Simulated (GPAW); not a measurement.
# A GW chain in GPAW: CaS (Oldhamite)

Aim: the G0W0 gap of CaS (Oldhamite) on LDA, step by step.

Main program and level: GPAW 26.7.0; LDA and many-body steps on it, plane waves.

The database entry behind the starting cell differs from later determinations by our own check (0.1 to 0.3 % short, probably kX units), so it need not match the best structure at ambient conditions.

### 1. Set-up

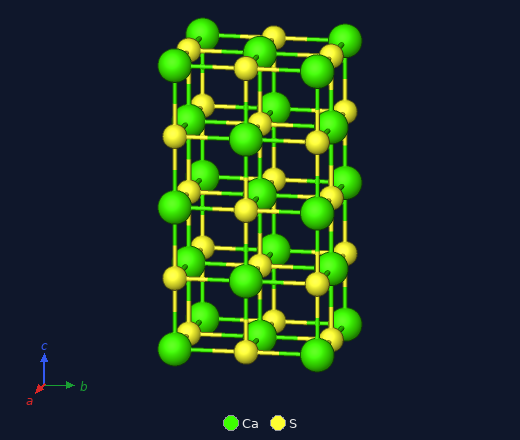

The cell as given, slightly off an axis (calcium green, sulfur yellow). 1×1×2 cells are drawn. This picture shows the conventional cell, with its axes. Some periodic images of atoms are drawn too.

The cell and positions come from the Crystallography Open Database and are kept as given unless a step says otherwise.

### 2. Ground state

This step: GPAW 26.7.0; DFT, LDA, plane waves, PAW.

The ground-state density comes first.

run.py

```python
import json
import numpy as np
from gpaw.mpi import world
from ase import Atoms
from gpaw import GPAW, PW, FermiDirac

atoms = Atoms(['Ca', 'S'],
    cell=[[0.0000000000, 2.8430000000, 2.8430000000],
      [2.8430000000, 0.0000000000, 2.8430000000],
      [2.8430000000, 2.8430000000, 0.0000000000]],
    scaled_positions=[[0.0000000000, 0.0000000000, 0.0000000000],
      [0.5000000000, 0.5000000000, 0.5000000000]],
    pbc=(True, True, True))
calc = GPAW(mode=PW(450),
    xc='LDA',
    kpts={'size': (8, 8, 8), 'gamma': True},
    occupations=FermiDirac(0.001),
    nbands=-7,
    convergence={'density': 1e-6, 'bands': -3},
    maxiter=100,
    txt='gs.txt')
atoms.calc = calc
res = {'energy': atoms.get_potential_energy()}
kpts = calc.get_ibz_k_points()
res['kpts'] = kpts
res['eigenvalues'] = [calc.get_eigenvalues(kpt=k) for k in range(len(kpts))]
res['n_electrons'] = calc.get_number_of_electrons()
calc.write('gs.gpw')

if world.rank == 0:
    with open('result.json', 'w') as f:
        json.dump(res, f, default=lambda x: x.tolist())
```

Launch:

```bash
$ mpirun -n 4 gpaw python run.py
```

Numbers of over 12 decimals in the logs are rounded to 6 here.

The program printed:

```text
__  _  _
 | _ |_)|_||  |
 |__||  | ||/\| - 26.7.0

Input parameters:
  mode=PW(ecut=450.000000),
  convergence={'density': 1e-06, 'bands': -3},
  kpts=MonkhorstPack(size=(8, 8, 8), gamma=True),
  maxiter=100,
  nbands=-7,
  occupations=Occupations(name='fermi-dirac', width=0.001, fixmagmom=False),
  xc=XC(name='LDA')
  [... matrices ...]
Diagonalizing LCAO Hamiltonian
Converting LCAO to pw mode

                S

       Ca

Atoms  # Å, Bohr magnetons
|   | symbol |        x |        y |        z |    initial magnetic moments |
| 0 |     Ca | 0.000000 | 0.000000 | 0.000000 | ( 0.0000,  0.0000,  0.0000) |
| 1 |      S | 2.843000 | 2.843000 | 2.843000 | ( 0.0000,  0.0000,  0.0000) |

Unit cell  # Å
| periodic |        x |        y |        z |  lengths |    angles |
|      yes | 0.000000 | 2.843000 | 2.843000 | 4.020609 | 60.000000 |
|      yes | 2.843000 | 0.000000 | 2.843000 | 4.020609 | 60.000000 |
|      yes | 2.843000 | 2.843000 | 0.000000 | 4.020609 | 60.000000 |

Number of symmetries: 48
Symmetry operations  # r_c * U_cc + t_c -> r_c
|    | kind |            matrix            |
|  0 |  σ   |  1, 0, 0,  1, 0,-1,  1,-1, 0 |
|  1 |  C2  |  1, 0, 0,  1,-1, 0,  1, 0,-1 |
|  2 |  E   |  1, 0, 0,  0, 1, 0,  0, 0, 1 |
|  3 |  σ   |  1, 0, 0,  0, 0, 1,  0, 1, 0 |
|  4 |  C4  |  1, 0,-1,  1, 0, 0,  1,-1, 0 |
|  5 |  S6  |  1, 0,-1,  1,-1, 0,  1, 0, 0 |
|  6 |  σ   |  1, 0,-1,  0, 1,-1,  0, 0,-1 |
|  7 |  C3  |  1, 0,-1,  0, 0,-1,  0, 1,-1 |
|  8 |  S6  |  1,-1, 0,  1, 0, 0,  1, 0,-1 |
|  9 |  C4  |  1,-1, 0,  1, 0,-1,  1, 0, 0 |
| 10 |  C3  |  1,-1, 0,  0,-1, 1,  0,-1, 0 |
| 11 |  σ   |  1,-1, 0,  0,-1, 0,  0,-1, 1 |
| 12 |  σ   |  0, 1, 0,  1, 0, 0,  0, 0, 1 |
| 13 |  C4  |  0, 1, 0,  0, 1,-1, -1, 1, 0 |
| 14 |  C3  |  0, 1, 0,  0, 0, 1,  1, 0, 0 |
| 15 |  S6  |  0, 1, 0, -1, 1, 0,  0, 1,-1 |
| 16 |  C2  |  0, 1,-1,  1, 0,-1,  0, 0,-1 |
| 17 |  σ   |  0, 1,-1,  0, 1, 0, -1, 1, 0 |
| 18 |  S4  |  0, 1,-1,  0, 0,-1,  1, 0,-1 |
| 19 |  C4  |  0, 1,-1, -1, 1, 0,  0, 1, 0 |
| 20 |  C3  |  0, 0, 1,  1, 0, 0,  0, 1, 0 |
| 21 |  σ   |  0, 0, 1,  0, 1, 0,  1, 0, 0 |
| 22 |  S6  |  0, 0, 1,  0,-1, 1, -1, 0, 1 |
| 23 |  C4  |  0, 0, 1, -1, 0, 1,  0,-1, 1 |
| 24 |  S4  |  0, 0,-1,  1, 0,-1,  0, 1,-1 |
| 25 |  C3  |  0, 0,-1,  0, 1,-1,  1, 0,-1 |
| 26 |  C2  |  0, 0,-1,  0,-1, 0, -1, 0, 0 |
| 27 |  S6  |  0, 0,-1, -1, 0, 0,  0,-1, 0 |
| 28 |  S4  |  0,-1, 1,  1,-1, 0,  0,-1, 0 |
| 29 |  C4  |  0,-1, 1,  0, 0, 1, -1, 0, 1 |
| 30 |  C2  |  0,-1, 1,  0,-1, 0,  1,-1, 0 |
| 31 |  σ   |  0,-1, 1, -1, 0, 1,  0, 0, 1 |
| 32 |  C3  |  0,-1, 0,  1,-1, 0,  0,-1, 1 |
| 33 |  S6  |  0,-1, 0,  0, 0,-1, -1, 0, 0 |
| 34 |  S4  |  0,-1, 0,  0,-1, 1,  1,-1, 0 |
| 35 |  C2  |  0,-1, 0, -1, 0, 0,  0, 0,-1 |
| 36 |  C2  | -1, 1, 0,  0, 1, 0,  0, 1,-1 |
| 37 |  S6  | -1, 1, 0,  0, 1,-1,  0, 1, 0 |
| 38 |  S4  | -1, 1, 0, -1, 0, 1, -1, 0, 0 |
| 39 |  C3  | -1, 1, 0, -1, 0, 0, -1, 0, 1 |
| 40 |  S6  | -1, 0, 1,  0, 0, 1,  0,-1, 1 |
| 41 |  C2  | -1, 0, 1,  0,-1, 1,  0, 0, 1 |
| 42 |  C3  | -1, 0, 1, -1, 1, 0, -1, 0, 0 |
| 43 |  S4  | -1, 0, 1, -1, 0, 0, -1, 1, 0 |
| 44 |  C2  | -1, 0, 0,  0, 0,-1,  0,-1, 0 |
| 45 |  i   | -1, 0, 0,  0,-1, 0,  0, 0,-1 |
| 46 |  σ   | -1, 0, 0, -1, 1, 0, -1, 0, 1 |
| 47 |  C2  | -1, 0, 0, -1, 0, 1, -1, 1, 0 |

BZ-sampling:
  Number of BZ points: 512
  Number of IBZ points: 29

  Monkhorst-Pack size: [8, 8, 8]
  Monkhorst-Pack shift: [0.0625, 0.0625, 0.0625]

K-points  # in reciprocal-cell coordinates
|     |                                coordinates |     weight |
|   0 | (  0.00000000,   0.00000000,   0.00000000) | 0.00195312 |
|   1 | (  0.12500000,   0.12500000,   0.00000000) | 0.01171875 |
|   2 | (  0.12500000,   0.12500000,   0.12500000) | 0.01562500 |
|   3 | (  0.25000000,   0.12500000,   0.12500000) | 0.02343750 |
|   4 | (  0.25000000,   0.25000000,   0.00000000) | 0.01171875 |
|   5 | (  0.25000000,   0.25000000,   0.12500000) | 0.04687500 |
|   6 | (  0.25000000,   0.25000000,   0.25000000) | 0.01562500 |
|   7 | (  0.37500000,   0.25000000,  -0.37500000) | 0.04687500 |
|   8 | (  0.37500000,   0.25000000,   0.12500000) | 0.04687500 |
|   9 | (  0.37500000,   0.25000000,   0.25000000) | 0.04687500 |
| ... |                                            |            |
|  28 | (  0.50000000,   0.50000000,   0.50000000) | 0.00781250 |

Plane wave coefficients: 1012
Cutoff: 450.000000 eV

Spin-components: 1 (collinear spins)
Bands:           15
Projectors:      10
Spin-degeneracy: 2
Datatype:        complex128

  Storage: CPU
  Wave functions: 6_716_400 bytes (1_679_100 per core)
  Projectors: 9_402_960 bytes (2_350_740 per core)
  [... matrices ...]
Parallelization:
  kpt:    4
  domain: 1
  band:   1

Density:
  Valence electrons: 16.0
  Components: 1
  Grid points: [20 20 20]
  Charge: 0.0  # |e|

Potential:
  Grid points: [20 20 20]

species:
  Ca:
    name:    Calcium
    Z:       20.0
    valence: 10
    core:    10
    charge:  0.0  # [|e|]
    compensation charges:
      type: gauss
      rc: 0.37  # [Å]
      lmax: 2
    cutoffs:
      filter: 2.10  # [Å]
      core: 1.17  # [Å]
    projectors
    | kind |    occ | energy [eV] | rcut [Å] |
    |   3s |  2.000 |     -46.826 |    1.175 |
    |   4s |  2.000 |      -3.864 |    1.175 |
    |   3p |  6.000 |     -27.986 |    1.154 |
    |    p |        |      -0.774 |    1.154 |
    |    d |        |       0.000 |    0.937 |

    Using partial waves for Ca as LCAO basis

  S:
    name:    Sulfur
    Z:       16.0
    valence: 6
    core:    10
    charge:  0.0  # [|e|]
    compensation charges:
      type: gauss
      rc: 0.24  # [Å]
      lmax: 2
    cutoffs:
      filter: 1.77  # [Å]
      core: 1.66  # [Å]
    projectors
    | kind |    occ | energy [eV] | rcut [Å] |
    |   3s |  2.000 |     -17.278 |    0.974 |
    |   3p |  4.000 |      -7.106 |    0.979 |
    |    s |        |       9.933 |    0.974 |
    |    p |        |      20.105 |    0.979 |
    |    d |        |       0.000 |    0.900 |

    Using partial waves for S as LCAO basis

Reference energy: -29290.996798  # eV

eigensolver:
  PPCG
  Converge bands: -3
  niter=2

density mixing:
  MSR1-Mixer
  Pratt-step length: 0.05
  Maximum mixing coefficient: 0.75
  Old densities: 10
  SVD Regularization: 0.005
  Good broyden scale: 1.0
  Trust region scale: 1.0
  Backstep threshold: 4.0
  History deletion threshold: 6.0
  Fourier metric: weight=20.0, sigma=0.015

occupation numbers:
  Fermi-Dirac:
    width: 0.0010  # eV

poisson solver:
  ecut: 3600.000000  # eV

xc functional:
  name: None

Initialization done in: 0.811 s

convergence criteria:
- Maximum integral of absolute [dens]ity change: 1e-06 electrons / valence electron
- Maximum [total energy] change in last 3 cyles: 0.0005 eV / valence electron
- Maximum integral of absolute [eigenst]ate change: 4e-08 eV^2 / valence electron
maximum number of iterations: 100

SCF iterations
|iter     |     time |      energy | eigst |  dens |
|iter:   1|  |  -11.620491 | +2.10 |       |
|iter:   2|  |  -11.628190 | +0.65 | -1.17 |
|iter:   3|  |  -11.506522 | -0.01 | -1.21 |
|iter:   4|  |  -11.496911 | -0.47 | -1.59 |
|iter:   5|  |  -11.494674 | -1.45 | -1.89 |
|iter:   6|  |  -11.494639c| -2.87 | -2.83 |
|iter:   7|  |  -11.494637c| -3.94 | -3.43 |
|iter:   8|  |  -11.494637c| -5.00 | -4.16 |
|iter:   9|  |  -11.494637c| -6.07 | -4.79 |
|iter:  10|  |  -11.494637c| -6.89 | -5.59 |
|iter:  11|  |  -11.494637c| -7.73c| -6.97c|

Converged in 11 steps
SCF loop duration: 1.479 s (0.134 s/step)
Energy contributions relative to reference atoms: (reference = -29290.996798)
  [... matrices ...]
Energy contributions:
  Kinetic:           8.326839
  Coulomb:          -6.588256
  Zero:             -0.588750
  External:          0.000000
  Xc:              -12.644470
  Entropy:          -0.000000
  Spinorbit:         0.000000
  ----------------------------
  Free energy:     -11.494637
  Extrapolated:    -11.494637

dipole moment: (-18.824189, -18.824189, -18.824189)  # |e|*Ang

Fermi level: 5.547
Eigenvalues  # (at kpt = [0.000, 0.000, 0.000])
| band index |      eig [eV] | occ [0-2] |
|          0 |       -34.793 |     2.000 |
|          1 |       -16.050 |     2.000 |
|          2 |       -16.050 |     2.000 |
|          3 |       -16.050 |     2.000 |
|          4 |        -7.311 |     2.000 |
|          5 |         4.006 |     2.000 |
|          6 |         4.006 |     2.000 |
|          7 |         4.006 |     2.000 |
|          8 |         7.909 |     0.000 |
|          9 |         7.982 |     0.000 |
|         10 |         7.982 |     0.000 |
|         11 |         7.982 |     0.000 |
|         12 |         8.612 |     0.000 |
|         13 |         8.612 |     0.000 |
|         14 |        14.638 |     0.000 |

Gap: 2.164 eV
Transition (v -> c):
  (s=0, k=0, n=7, [0.00, 0.00, 0.00]) -> (s=0, k=24, n=8, [0.50, 0.50, 0.00])
Direct/indirect transitions are different
Direct gap: 2.991 eV
Transition at: (s=0, k=24, n=7, [0.50, 0.50, 0.00])
# Writing to gs.gpw (mode='')
  [... matrices ...]
```

Elapsed: 3.8 s, on 4 MPI ranks of Arm Neoverse V2, shared host; peak memory 0.57 GiB.

This step gave:

| Quantity | Value |
| --- | --- |
| total energy | -11.49 eV |
| gap | 2.164 eV |
| k of the valence top | 0, 0, 0 |
| k of the conduction bottom | 0.5, 0.5, 0 |
| least direct gap | 2.991 eV |

The gap is indirect, with the least direct gap 0.83 eV higher.

### 3. Bands along the symmetry lines

Levels along a band path, at the cheap level, show where the edges lie and whether the meshes to come will hold them.

run.py

```python
import json
import numpy as np
from gpaw.mpi import world
from gpaw import GPAW

path = [[0.000000, 0.000000, 0.000000],
    [0.062500, 0.000000, 0.062500],
    [0.125000, 0.000000, 0.125000],
    [0.187500, 0.000000, 0.187500],
    [0.250000, 0.000000, 0.250000],
    [0.312500, 0.000000, 0.312500],
    [0.375000, 0.000000, 0.375000],
    [0.437500, 0.000000, 0.437500],
    [0.500000, 0.000000, 0.500000],
    [0.515625, 0.031250, 0.515625],
    [0.531250, 0.062500, 0.531250],
    [0.546875, 0.093750, 0.546875],
    [0.562500, 0.125000, 0.562500],
    [0.578125, 0.156250, 0.578125],
    [0.593750, 0.187500, 0.593750],
    [0.609375, 0.218750, 0.609375],
    [0.625000, 0.250000, 0.625000],
    [0.375000, 0.375000, 0.750000],
    [0.328125, 0.328125, 0.656250],
    [0.281250, 0.281250, 0.562500],
    [0.234375, 0.234375, 0.468750],
    [0.187500, 0.187500, 0.375000],
    [0.140625, 0.140625, 0.281250],
    [0.093750, 0.093750, 0.187500],
    [0.046875, 0.046875, 0.093750],
    [0.000000, 0.000000, 0.000000],
    [0.062500, 0.062500, 0.062500],
    [0.125000, 0.125000, 0.125000],
    [0.187500, 0.187500, 0.187500],
    [0.250000, 0.250000, 0.250000],
    [0.312500, 0.312500, 0.312500],
    [0.375000, 0.375000, 0.375000],
    [0.437500, 0.437500, 0.437500],
    [0.500000, 0.500000, 0.500000],
    [0.500000, 0.468750, 0.531250],
    [0.500000, 0.437500, 0.562500],
    [0.500000, 0.406250, 0.593750],
    [0.500000, 0.375000, 0.625000],
    [0.500000, 0.343750, 0.656250],
    [0.500000, 0.312500, 0.687500],
    [0.500000, 0.281250, 0.718750],
    [0.500000, 0.250000, 0.750000],
    [0.500000, 0.218750, 0.718750],
    [0.500000, 0.187500, 0.687500],
    [0.500000, 0.156250, 0.656250],
    [0.500000, 0.125000, 0.625000],
    [0.500000, 0.093750, 0.593750],
    [0.500000, 0.062500, 0.562500],
    [0.500000, 0.031250, 0.531250],
    [0.500000, 0.000000, 0.500000]]
calc = GPAW('gs.gpw').fixed_density(kpts=path,
    symmetry='off',
    nbands=18,
    convergence={'bands': 14},
    txt='bands.txt')
res = {}
kpts = calc.get_ibz_k_points()
res['kpts'] = kpts
res['eigenvalues'] = [calc.get_eigenvalues(kpt=k) for k in range(len(kpts))]
res['n_electrons'] = calc.get_number_of_electrons()

if world.rank == 0:
    with open('result.json', 'w') as f:
        json.dump(res, f, default=lambda x: x.tolist())
```

Launch:

```bash
$ mpirun -n 4 gpaw python run.py
```

The program printed:

```text
Diagonalizing LCAO Hamiltonian
Converting LCAO to pw mode
convergence criteria:
- Maximum integral of absolute [eigenst]ate change: 4e-08 eV^2 / valence electron
maximum number of iterations: 100

SCF iterations
|iter     |     time |      energy | eigst |  dens |
|iter:   1|  |             | +2.43 |       |
|iter:   2|  |             | +1.24 |       |
|iter:   3|  |             | +0.03 |       |
[...]
|iter:   7|  |             | -6.01 |       |
|iter:   8|  |             | -7.35 |       |
|iter:   9|  |             | -8.04c|       |
SCF steps: 9
  __  _  _
 | _ |_)|_||  |
 |__||  | ||/\| - 26.7.0

Input parameters:
  mode=PW(ecut=450.000000),
  convergence={'bands': 14},
  gpts=array([20, 20, 20]),
  kpts=KPoints(kpts=array([[0.      , 0.      , 0.      ],
         [0.0625  , 0.      , 0.0625  ],
         [0.125   , 0.      , 0.125   ],
         [0.1875  , 0.      , 0.1875  ],
[...]
[0.515625, 0.03125 , 0.515625],
[...]
[0.546875, 0.09375 , 0.546875],
[...]
[0.578125, 0.15625 , 0.578125],
[...]
[0.609375, 0.21875 , 0.609375],
[...]
[0.328125, 0.328125, 0.65625 ],
[...]
[0.234375, 0.234375, 0.46875 ],
[...]
[0.140625, 0.140625, 0.28125 ],
[...]
[0.046875, 0.046875, 0.09375 ],
[...]
[0.5     , 0.0625  , 0.5625  ],
         [0.5     , 0.03125 , 0.53125 ],
         [0.5     , 0.      , 0.5     ]])),
  maxiter=100,
  nbands=18,
  occupations=Occupations(name='fermi-dirac', width=0.001, fixmagmom=False),
  parallel={},
  symmetry=Symmetry(point_group=False, time_reversal=False),
  xc=XC(name='LDA')
  [... matrices ...]
timing:  # [seconds]
  Total: 0.023  # ━━━━━━━━━━━━━━━━━━━━━━━━━━━━━━━━━━━━━━━━━━━━━━━━━━━━━━━━━━━
```

Elapsed: 4.2 s, on 4 MPI ranks; peak memory 0.62 GiB; 16 s of CPU time.

This step gave:

| Quantity | Value |
| --- | --- |
| gap | 2.164 eV |
| k of the valence top | 0, 0, 0 |
| k of the conduction bottom | 0.5, 0, 0.5 |
| least direct gap | 2.991 eV |

The gap is 2.164 eV, as in the run before at this level.

Electronic bands along the path, in eV, zero at the top of the highest filled band; v1 is the highest filled band, c1 the lowest empty one:

| point | v4 | v3 | v2 | v1 | c1 | c2 | c3 | c4 |
| --- | --- | --- | --- | --- | --- | --- | --- | --- |
| Γ | -11.32 | 0.00 | 0.00 | 0.00 | 3.90 | 3.98 | 3.98 | 3.98 |
| X | -10.67 | -2.33 | -0.83 | -0.83 | 2.16 | 5.45 | 5.78 | 6.60 |
| U | -10.56 | -2.09 | -1.93 | -1.04 | 3.50 | 6.12 | 6.24 | 6.24 |
| jump to K | -10.56 | -2.09 | -1.93 | -1.04 | 3.50 | 6.12 | 6.24 | 6.24 |
| Γ | -11.32 | 0.00 | 0.00 | 0.00 | 3.90 | 3.98 | 3.98 | 3.98 |
| L | -10.47 | -3.19 | -1.18 | -1.18 | 5.01 | 5.88 | 6.00 | 6.00 |
| W | -10.55 | -1.83 | -1.83 | -1.59 | 4.65 | 4.65 | 5.81 | 6.27 |
| X | -10.67 | -2.33 | -0.83 | -0.83 | 2.16 | 5.45 | 5.78 | 6.60 |

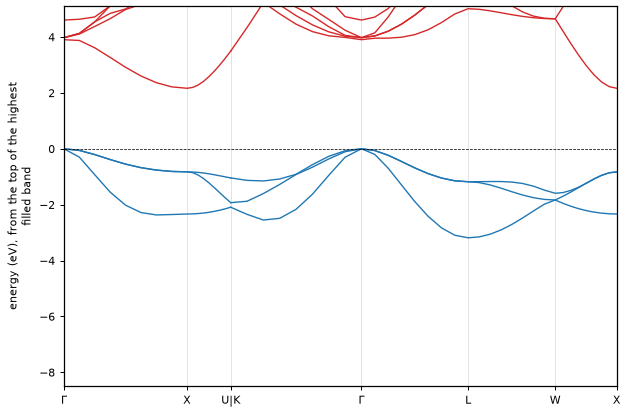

Electronic bands along the path; lines of filled and empty bands in two colours.

### 4. Empty states on the mesh, 4×4×4 mesh, 422 bands

The sums over transitions need many empty states on a uniform mesh; this step solves for them.

run.py

```python
import json
import numpy as np
from gpaw.mpi import world
from gpaw import GPAW

calc = GPAW('gs.gpw').fixed_density(kpts={'size': (4, 4, 4), 'gamma': True},
    parallel={'domain': 1, 'band': 1},
    txt='nscf.txt')
calc.diagonalize_full_hamiltonian(nbands=422)
calc.write('full.gpw', mode='all')
res = {}
kpts = calc.get_ibz_k_points()
res['kpts'] = kpts
res['eigenvalues'] = [calc.get_eigenvalues(kpt=k) for k in range(len(kpts))]
res['n_electrons'] = calc.get_number_of_electrons()

if world.rank == 0:
    with open('result.json', 'w') as f:
        json.dump(res, f, default=lambda x: x.tolist())
```

Launch:

```bash
$ mpirun -n 4 gpaw python run.py
```

The program printed:

```text
Diagonalizing LCAO Hamiltonian
Converting LCAO to pw mode
convergence criteria:
- Maximum integral of absolute [eigenst]ate change: 4e-08 eV^2 / valence electron
maximum number of iterations: 100

SCF iterations
|iter     |     time |      energy | eigst |  dens |
|iter:   1|  |             | +2.08 |       |
|iter:   2|  |             | +0.73 |       |
|iter:   3|  |             | +0.03 |       |
[...]
|iter:  10|  |             | -6.26 |       |
|iter:  11|  |             | -7.11 |       |
|iter:  12|  |             | -7.71c|       |
SCF steps: 12
  __  _  _
 | _ |_)|_||  |
 |__||  | ||/\| - 26.7.0

Input parameters:
  mode=PW(ecut=450.000000),
  convergence={'density': 1e-06, 'bands': -3},
  gpts=array([20, 20, 20]),
  kpts=MonkhorstPack(size=(4, 4, 4), gamma=True),
  maxiter=100,
  nbands=15,
  occupations=Occupations(name='fermi-dirac', width=0.001, fixmagmom=False),
  parallel={'domain': 1, 'band': 1},
  xc=XC(name='LDA')
Matrix size: 998x998
# Writing to full.gpw (mode='all')
  [... matrices ...]

timing:  # [seconds]
  Total: 2.358  # ━━━━━━━━━━━━━━━━━━━━━━━━━━━━━━━━━━━━━━━━━━━━━━━━━━━━━━━━━━━
```

The job ended after 5.2 s (4 MPI ranks; peak memory 0.94 GiB; 21 s of CPU time).

This step gave:

```yaml
gap: 2.164 eV
k_of_the_valence_top: 0, 0, 0
k_of_the_conduction_bottom: 0.5, 0.5, 0
least_direct_gap: 2.991 eV
k_points_computed: 8
lowest_point_of_the_top_converged_band_above_the_valence_top: 239.9702 eV
```

On this mesh the gap is 2.164 eV.

[end of part 1 of 2]

[Paths, hosts, dates, memory and timing lines, banners, echoed tables and standing remarks are left out of the program output.]

[Logs are printed without paths, hosts, clocks, repeated set-up lines and the standing remarks that a program may print on its own settings, such as how far it seeks lower states.]

[Runs of the session that timed out or met a known fault of the program may be left out.]

[Hosts, paths, dates, database ids (printed as entryN), source tags and the programs' standing remarks are cut or masked in the printed files.]
